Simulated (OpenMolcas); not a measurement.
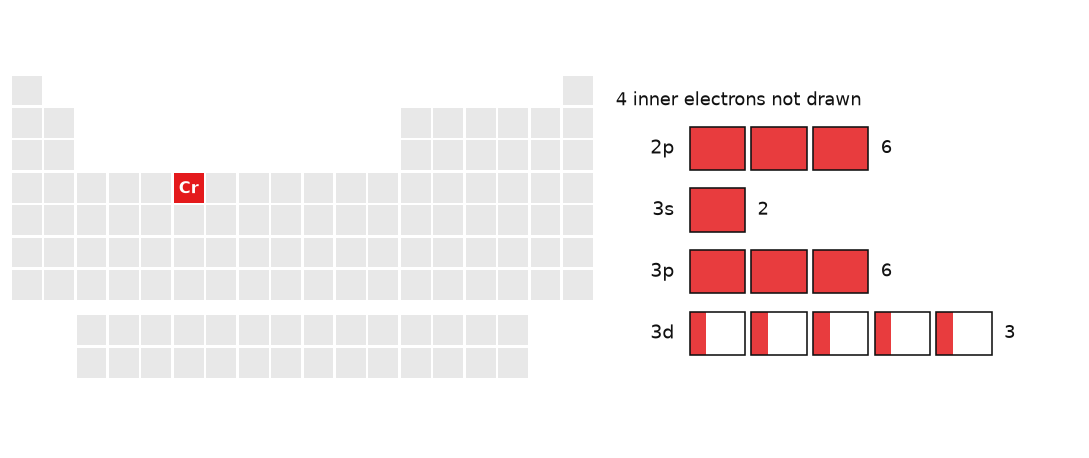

Fig. 1: Left, the place of chromium in the periodic table; right, the outer shells of the leading configuration of the lowest level: a box for each of the 2l + 1 orbitals, shaded by the share of the shell that is filled, with the electron count at the right.

Multiconfigurational calculation for Cr³⁺ (part 1 of 2)

Cr³⁺, among 6 point charges of −2.2 e at 1.95 Å, octahedron (Oh), whose field is part of the energies. Computed at this level: state-averaged CASSCF, active space 3 electrons in the shell 3d, basis ANO-RCC-VDZP, DKH2 scalar Hamiltonian, spin-orbit coupling by RASSI with atomic mean-field integrals (OpenMolcas).

Output (extracts):
```
--- SEWARD ---
Basis set label: CR.ANO-RCC...5S4P2D1F.

      Electronic valence basis set:
      ------------------
      Associated Effective Charge  24.000000 au
      Associated Actual Charge     24.000000 au
      Nuclear Model: Point charge

      Shell  nPrim  nBasis  Cartesian Spherical Contaminant
         s      21       5        X
         p      15       4        X
         d      10       2                 X
         f       6       1                 X
                  Relativistic Douglas-Kroll-Hess integrals:
                    - DKH order of Hamiltonian: 2
                    - DKH order of Properties : 0
                  Atomic mean-field integrals
--- RASSCF ---
Wave function specifications:
      -----------------------------

      Number of closed shell electrons          18
      Number of electrons in active shells       3
      Max number of holes in RAS1 space          0
      Max nr of electrons in RAS3 space          0
      Number of inactive orbitals                9
      Number of active orbitals                  5
      Number of secondary orbitals              20
      Spin quantum number                      1.5
      State symmetry                             1
Orbital specifications:
      -----------------------

      Symmetry species                           1   2
                                                ag  au
      Frozen orbitals                            0   0
      Inactive orbitals                          3   6
      Active orbitals                            5   0
      RAS1 orbitals                              0   0
      RAS2 orbitals                              5   0
      RAS3 orbitals                              0   0
      Secondary orbitals                         7  13
      Deleted orbitals                           0   0
      Number of basis functions                 15  19
      Number of CSFs                            10
      Number of root(s) required                10
      Iter CI   SX   CI       RASSCF       Energy    max ROT     max BLB   max BLB  Level Ln srch  Step   QN
          iter iter root      energy       change     param      element    value   shift minimum  type update
 Nr of preliminary CI iterations:   1
      Total energies have been shifted. Add                -1000.00 au
        1   1    6    0   -58.25141548    0.00E+00  -2.19E-01*   4  10 2 -3.82E-01*  0.20   0.00    SX    NO
        2   1    6    0   -58.47232059   -2.21E-01* -3.60E-02    5  11 2  1.90E-01*  0.47   0.00    SX    NO
        3   1    6    0   -58.48754126   -1.52E-02*  1.64E-02    4  10 2 -2.40E-02*  0.39   0.00    SX    NO
        4   1    5    0   -58.48858712   -1.05E-03*  3.06E-03    6  12 2  1.43E-02*  0.42   0.00    SX    NO
        5   1    5    0   -58.48868001   -9.29E-05*  1.02E-03    6  12 2 -2.57E-03*  0.41   0.79    QN   YES
        6   1    4    0   -58.48868854   -8.54E-06* -1.37E-04    3  10 1  2.28E-04*  0.41   1.05    QN   YES
        7   1    4    0   -58.48868866   -1.15E-07* -2.50E-05    3  10 1  7.19E-05   0.41   1.21    QN   YES
        8   1    3    0   -58.48868866   -4.88E-09   1.70E-06    6   9 2 -3.81E-06   0.41   1.02    QN   YES
      Convergence after  8 iterations
        9   1    3    0   -58.48868866   -2.05E-11   1.70E-06    6   9 2 -6.00E-07   0.41   1.02    QN   YES
      Natural orbitals and occupation numbers for root  1
      sym 1:  -0.000000   1.000000  -0.000000   1.000000   1.000000
      Natural orbitals and occupation numbers for root  2
      sym 1:   1.000000   0.249822   0.750178   0.750178   0.249822
      Natural orbitals and occupation numbers for root  3
      sym 1:   1.000000   0.716563   0.716563   0.283437   0.283437
::    RASSCF root number  1 Total energy:  -1058.54568166
::    RASSCF root number  2 Total energy:  -1058.51813702
::    RASSCF root number  3 Total energy:  -1058.51813702
::    RASSCF root number  4 Total energy:  -1058.51813702
::    RASSCF root number  5 Total energy:  -1058.49713850
::    RASSCF root number  6 Total energy:  -1058.49713850
::    RASSCF root number  7 Total energy:  -1058.49713850
::    RASSCF root number  8 Total energy:  -1058.43179279
::    RASSCF root number  9 Total energy:  -1058.43179279
::    RASSCF root number 10 Total energy:  -1058.43179279
--- RASSCF ---
Wave function specifications:
      -----------------------------

      Number of closed shell electrons          18
      Number of electrons in active shells       3
      Max number of holes in RAS1 space          0
      Max nr of electrons in RAS3 space          0
      Number of inactive orbitals                9
      Number of active orbitals                  5
      Number of secondary orbitals              20
      Spin quantum number                      0.5
      State symmetry                             1
Orbital specifications:
      -----------------------

      Symmetry species                           1   2
                                                ag  au
      Frozen orbitals                            0   0
      Inactive orbitals                          3   6
      Active orbitals                            5   0
      RAS1 orbitals                              0   0
      RAS2 orbitals                              5   0
      RAS3 orbitals                              0   0
      Secondary orbitals                         7  13
      Deleted orbitals                           0   0
      Number of basis functions                 15  19
      Number of CSFs                            40
      Number of root(s) required                40
      Iter CI   SX   CI       RASSCF       Energy    max ROT     max BLB   max BLB  Level Ln srch  Step   QN
          iter iter root      energy       change     param      element    value   shift minimum  type update
 Nr of preliminary CI iterations:   1
      Total energies have been shifted. Add                -1000.00 au
        1   1    3    0   -58.37392573    0.00E+00  -1.38E-02    6  13 1 -1.28E-02*  0.40   0.00    SX    NO
        2   1    5    0   -58.37497542   -1.05E-03* -1.37E-03    6  12 2 -1.35E-02*  0.38   0.00    SX    NO
        3   1    5    0   -58.37505813   -8.27E-05*  1.20E-03    1  10 2 -1.33E-03*  0.39   0.00    SX    NO
        4   1    5    0   -58.37506514   -7.01E-06* -1.15E-04    6  12 2 -1.14E-03*  0.39   0.00    SX    NO
        5   1    4    0   -58.37506575   -6.11E-07*  9.11E-05    1  10 2 -1.27E-04*  0.39   0.87    QN   YES
        6   1    4    0   -58.37506581   -5.90E-08*  1.66E-05    6   9 2  1.33E-05   0.39   1.14    QN   YES
        7   1    3    0   -58.37506581   -1.34E-09  -2.85E-07    6   9 2  1.43E-06   0.39   1.02    QN   YES
      Convergence after  7 iterations
        8   1    3    0   -58.37506581   -2.27E-13  -2.85E-07    6   9 2  1.72E-07   0.39   1.02    QN   YES
      Natural orbitals and occupation numbers for root  1
      sym 1:   0.045336   1.002207   0.083556   0.917904   0.950996
      Natural orbitals and occupation numbers for root  2
      sym 1:   0.083556   0.911864   0.045336   0.996167   0.963076
      Natural orbitals and occupation numbers for root  3
      sym 1:   0.114842   0.944949   0.074544   0.892192   0.973473
::    RASSCF root number  1 Total energy:  -1058.45660366
::    RASSCF root number  2 Total energy:  -1058.45660366
::    RASSCF root number  3 Total energy:  -1058.45262871
::    RASSCF root number  4 Total energy:  -1058.45262871
::    RASSCF root number  5 Total energy:  -1058.45262871
::    RASSCF root number  6 Total energy:  -1058.44025358
::    RASSCF root number  7 Total energy:  -1058.43356507
::    RASSCF root number  8 Total energy:  -1058.43356507
::    RASSCF root number  9 Total energy:  -1058.43356507
::    RASSCF root number 10 Total energy:  -1058.42147157
::    RASSCF root number 11 Total energy:  -1058.42147157
::    RASSCF root number 12 Total energy:  -1058.42147157
::    RASSCF root number 13 Total energy:  -1058.41942842
::    RASSCF root number 14 Total energy:  -1058.41942842
::    RASSCF root number 15 Total energy:  -1058.41942842
::    RASSCF root number 16 Total energy:  -1058.41047158
::    RASSCF root number 17 Total energy:  -1058.41047158
::    RASSCF root number 18 Total energy:  -1058.39826497
::    RASSCF root number 19 Total energy:  -1058.39826497
::    RASSCF root number 20 Total energy:  -1058.39826497
::    RASSCF root number 21 Total energy:  -1058.39027637
::    RASSCF root number 22 Total energy:  -1058.39027637
::    RASSCF root number 23 Total energy:  -1058.39027637
::    RASSCF root number 24 Total energy:  -1058.38317777
::    RASSCF root number 25 Total energy:  -1058.38317777
::    RASSCF root number 26 Total energy:  -1058.38317777
::    RASSCF root number 27 Total energy:  -1058.36369120
::    RASSCF root number 28 Total energy:  -1058.36369120
::    RASSCF root number 29 Total energy:  -1058.33649454
::    RASSCF root number 30 Total energy:  -1058.33328204
```

(Continued in part 2.) Outcome of the run: converged.

Timing: the OpenMolcas run behind this took 9.9 s of wall time on one thread (processor not recorded). Command: `OMP_NUM_THREADS=1 MOLCAS_MEM=1689 MOLCAS_PROJECT=a pymolcas a.inp > a.log`.
